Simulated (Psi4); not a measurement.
# RbNa (SMILES [Na][Rb]) at MP2/def2-SVP (density fitting with def2-universal-jkfit, core potential, density fitting for correlation, sweep point 3)

What is the vertical ionisation energy of RbNa at MP2/def2-SVP (density fitting with def2-universal-jkfit, core potential, density fitting for correlation, sweep point 3)? 

The calculation is run with Psi4 1.11.

2 further runs of the same task are left out: 2 set aside as unsound or not needed.

**Experimental background.**

For ²³Na⁸⁷Rb in its X ¹Σ⁺ ground state, two-photon Raman (STIRAP) spectroscopy of ultracold molecules at 335.2 G gives binding energies of 149.20997 ± 0.00009 THz for v = 0, J = 0 and 146.03718 ± 0.00009 THz for v = 1, J = 0 [1]. Both are measured from separated Na and Rb atoms, each in F = 1, M_F = 1 at that field, and the wavelength meter sets the uncertainty [1]. Their difference puts the first vibrational interval at 3.17279 THz.

Microwave and Raman spectra of the same species give a v = 0 rotational constant of 2.0896628 ± 0.0000004 GHz [1]. The hyperfine fit yields nuclear quadrupole couplings (eqQ) of −3.048 ± 0.013 MHz for ⁸⁷Rb and −0.139 ± 0.040 MHz for ²³Na, and a scalar nuclear spin–spin coupling c₄ of 6.56 ± 0.23 kHz, with the very small constants c_Na, c_Rb and c₃ held at literature values [1]. A static calculation at the potential minimum should give a well depth larger than the v = 0 binding energy by the zero-point energy, roughly 1.6 THz, and a rotational constant slightly above the v = 0 value.

Sources

[1] "High-resolution Internal State Control of Ultracold $^{23}$Na$^{87}$Rb Molecules" (2018, arXiv:1801.00108)

The runs below aren't set against these values.

## (1) Starting point

RbNa has 2 atoms, charge 0, and is taken as a singlet. As SMILES, `[Na][Rb]`. Geometry: relaxed at PBE0-D4/def2-TZVP.

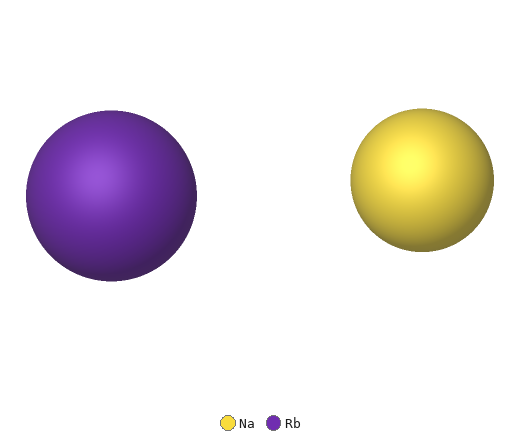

Viewed from a chosen angle; sodium yellow, rubidium purple.

## (2) The energy at MP2/def2-SVP (density fitting with def2-universal-jkfit, core potential, density fitting for correlation, sweep point 3)

The input, narb.in:

```
memory 1.6 GB

molecule {
  Na     0.000000     0.000000    -0.211020
  Rb     0.000000     0.000000     3.489100
  units angstrom
  symmetry c1
}

set {
  basis           def2-SVP
  reference       rhf
  puream          true
  scf_type        df
  num_frozen_docc 1
  df_basis_scf    def2-universal-jkfit
}

result, w = energy('mp2', return_wfn=True)
```

The run is started by

```sh
$ psi4 -n 1 narb.in narb.out
```

narb.out:

```text
[...]
    !!!  WARNING: ECP capability is in beta. Please check occupations closely.  !!!
[...]
  Running in c1 symmetry.
[...]
  Nuclear repulsion =   14.158606709060788
[...]
  Multiplicity = 1
[...]
  Nalpha       = 10
  Nbeta        = 10
[...]
    Number of basis functions: 39
[...]
   @DF-RHF iter   1:  -185.51909838031364   -6.10141e-01   4.49323e-03 ADIIS/DIIS
[...]
   @DF-RHF iter  10:  -185.59148397844498   -3.35376e-12   3.59076e-09 DIIS
[...]
    Orbital Energies [Eh]
    ---------------------
    Doubly Occupied:
       1A    -40.448628     2A     -2.774105     3A     -1.578723
       4A     -1.496057     5A     -1.495802     6A     -1.495802
       7A     -0.810904     8A     -0.810904     9A     -0.810299
      10A     -0.141711
[...]
  @DF-RHF Final Energy:  -185.59148397844498
   => Energetics <=
    Nuclear Repulsion Energy =             14.1586067090607877
    One-Electron Energy =                -295.7743092527812792
    Two-Electron Energy =                  96.0242185652755040
    Total Energy =                       -185.5914839784449839
[...]
 Multipole Moments:
 ------------------------------------------------------------------------------------
     Multipole            Electronic (a.u.)      Nuclear  (a.u.)        Total (a.u.)
 ------------------------------------------------------------------------------------
 L = 1.  Multiply by 2.5417464519 to convert [e a0] to [Debye]
 Dipole X            :         -0.0000000            0.0000000           -0.0000000
 Dipole Y            :          0.0000000            0.0000000            0.0000000
 Dipole Z            :         48.7415926          -47.1187869            1.6228057
 Magnitude           :                                                    1.6228057
[...]
```

Run time: 3.3 s. Hardware: 1 thread of Intel Xeon at 2.70GHz, shared host; peak memory 0.19 GiB.

## (3) The doublet cation at the same level

The input, narb.dat:

```
memory 1600 MB

molecule mol {
  1 2
  Na     0.000000     0.000000    -0.211020
  Rb     0.000000     0.000000     3.489100
  units angstrom
  symmetry c1
}

set reference uhf
set puream true
set scf_type df
set num_frozen_docc 1
set df_basis_scf def2-universal-jkfit
set maxiter 100

e_tot, wfn = energy('mp2/def2-SVP', return_wfn=True)
print_variables()
```

The run is started by

```sh
$ psi4 -n 1 narb.dat narb.out
```

narb.out:

```text
[...]
    !!!  WARNING: ECP capability is in beta. Please check occupations closely.  !!!
[...]
  Running in c1 symmetry.
[...]
  Nuclear repulsion =   14.158606709060788
[...]
  Multiplicity = 2
[...]
  Nalpha       = 10
  Nbeta        = 9
[...]
    Number of basis functions: 39
[...]
   @DF-UHF iter   1:  -185.41394283070437   -5.04985e-01   3.60849e-03 ADIIS/DIIS
[...]
   @DF-UHF iter  11:  -185.46376238839088   -7.53175e-12   4.36317e-09 DIIS
[...]
   @S^2 Observed:                7.501119308E-01
[...]
    Orbital Energies [Eh]
    ---------------------
    Alpha Occupied:
       1A    -40.625855     2A     -2.952169     3A     -1.740975
       4A     -1.672717     5A     -1.672065     6A     -1.672065
       7A     -0.973868     8A     -0.972637     9A     -0.972637
      10A     -0.331684
    Alpha Virtual:
      11A     -0.112285    12A     -0.095837    13A     -0.095837
      14A     -0.071238    15A     -0.056080    16A     -0.056080
      17A     -0.050775    18A     -0.038305    19A     -0.038305
      20A     -0.027008    21A      0.006329    22A      0.006329
      23A      0.021033    24A      0.052713    25A      0.175958
[...]
  @DF-UHF Final Energy:  -185.46376238839088
   => Energetics <=
    Nuclear Repulsion Energy =             14.1586067090607877
    One-Electron Energy =                -292.4323548560096242
    Two-Electron Energy =                  92.8099857585579571
    Total Energy =                       -185.4637623883908759
  UHF NO Occupations:
  HONO-2 :    8  A 1.9999911
  HONO-1 :    9  A 1.9999696
[...]
 Multipole Moments:
 ------------------------------------------------------------------------------------
     Multipole            Electronic (a.u.)      Nuclear  (a.u.)        Total (a.u.)
 ------------------------------------------------------------------------------------
 L = 1.  Multiply by 2.5417464519 to convert [e a0] to [Debye]
 Dipole X            :         -0.0000000            0.0000000           -0.0000000
 Dipole Y            :          0.0000000            0.0000000            0.0000000
 Dipole Z            :         46.4461394          -47.1187869           -0.6726475
 Magnitude           :                                                    0.6726475
[...]
```

Run time: 2.9 s. Hardware: 1 thread of Intel Xeon at 2.70GHz, shared host; peak memory 0.19 GiB.

## (4) Results

Level: MP2/def2-SVP (density fitting with def2-universal-jkfit, core potential, density fitting for correlation, sweep point 3), 1 core orbital frozen.

| quantity | value |
| --- | --- |
| singlet RbNa: total energy | -185.66184 Eh |
| singlet RbNa: HOMO energy (Hartree–Fock orbitals) | -3.86 eV |
| singlet RbNa: LUMO energy (Hartree–Fock orbitals) | 0.03 eV |
| singlet RbNa: HOMO–LUMO gap (Hartree–Fock orbitals) | 3.89 eV |
| singlet RbNa: correlation energy (1 core orbital frozen) | -70.4 mEh |
| doublet cation: total energy | -185.51354 Eh |
| doublet cation: HOMO energy (Hartree–Fock orbitals) (highest over α and β) | -9.03 eV |
| doublet cation: LUMO energy (Hartree–Fock orbitals) (lowest over α and β) | -3.35 eV |
| doublet cation: correlation energy (1 core orbital frozen) | -49.8 mEh |
| doublet cation: ⟨S²⟩ of the reference determinant | 0.750 |
| vertical ionisation energy (to the doublet cation) | 4.035 eV |

What this shows: Removing an electron at fixed nuclei costs 4.04 eV (389 kJ/mol).
